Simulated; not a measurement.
```xyz
2
Lattice="2.7631 0.0000 0.0000 0.0000 2.7631 0.0000 0.0000 0.0000 2.7631" Properties=species:S:1:pos:R:3 pbc="T T T"
Be    0.0000    0.0000    0.0000
Pd    1.3816    1.3816    1.3816
```

Space group Pm-3m; computed pressure about 8 GPa in this cell.

These are results of DFT PBEsol, scalar-relativistic, plane waves, PAW, not measurements.

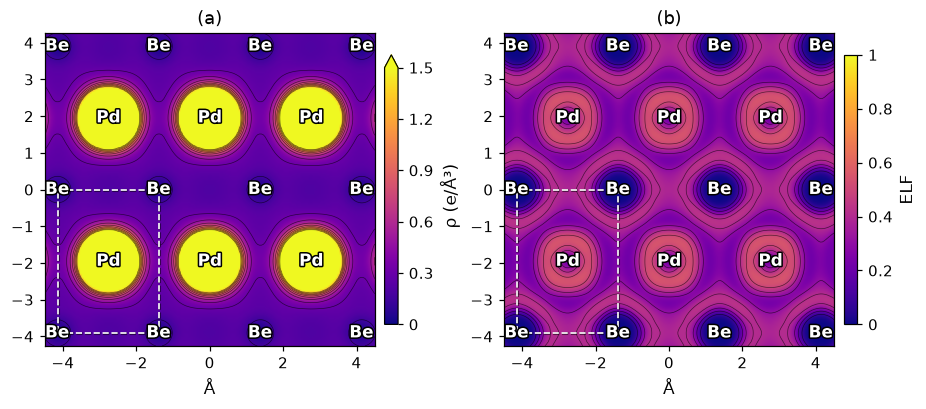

BePd. (a) valence pseudo-density; (b) ELF on the (101) plane of the conventional cell.

Core electrons are frozen (PAW), and the valence fields are smoothed inside the atomic spheres.

Question: What do the fields say about this system?

Answer: The plane passes through Be and Pd nuclei. Be–Pd (2.39 Å): ρ is about 0.4 e/Å³ halfway; the ELF is about 0.30 at the midpoint; no shared electron pair shows on this line. Between the atoms the lowest density in this plane is 0.2 e/Å³. The features right at Pd lie inside the PAW spheres, where the map follows smoothed inner orbitals and isn't to be read closely.

The PBEsol cell relaxation behind this (2 atoms in its input) took 11 s of wall time on one thread of Arm Neoverse V1, with a peak memory of 0.32 GiB. The host was shared, so the time is rough. The program was a development build.
